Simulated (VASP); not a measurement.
# Where the states of LaInPt lie

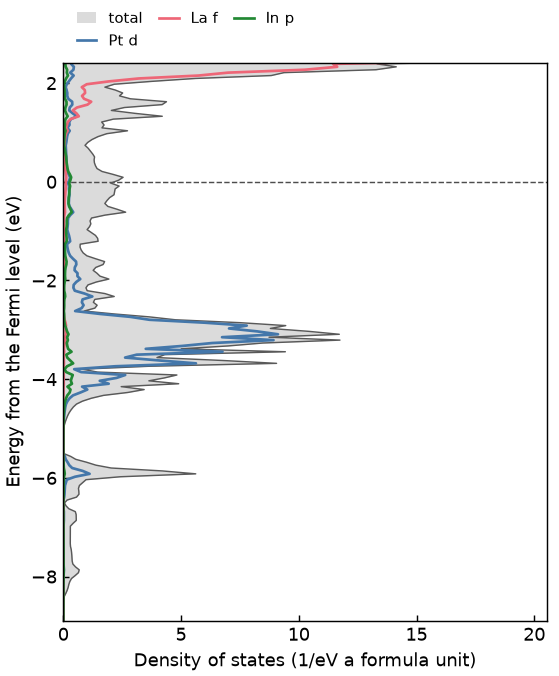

LaInPt in the hexagonal space group P6̄2m, a = 7.635 Å and c = 4.130 Å. Computed with AM05 in VASP (5 × 5 × 8 k-points). Zero is the Fermi level.

The density of states at the Fermi level is 2.0 per eV and formula unit. Free of electron–phonon enhancement, the electronic heat capacity that goes with it has γ = 4.7 mJ/(mol K²). From about −4.9 eV up to zero the filled states follow one another without a break and hold 14 electrons a formula unit; taken together they are mostly Pt d (about 55 %). Below them, between −8.4 and −5.6 eV, lie states for 2 electrons: mainly In s (about 35 %). The run's other 18 electrons a formula unit lie deeper. Shares are parts of the total, and like the curves by orbital they count only what lies inside spheres round the atoms. The run leaves out spin–orbit coupling, which for Pt and In splits and shifts bands noticeably. AM05 puts the empty La 4f states 2 to 3 eV too low.

Run time: 67 s on 8 MPI ranks of Intel Xeon 6975P-C (Granite Rapids), shared host (VASP, SCF and DOS, AM05, LaInPt, 9 atoms, k-mesh 5×5×8, cutoff 400 eV).
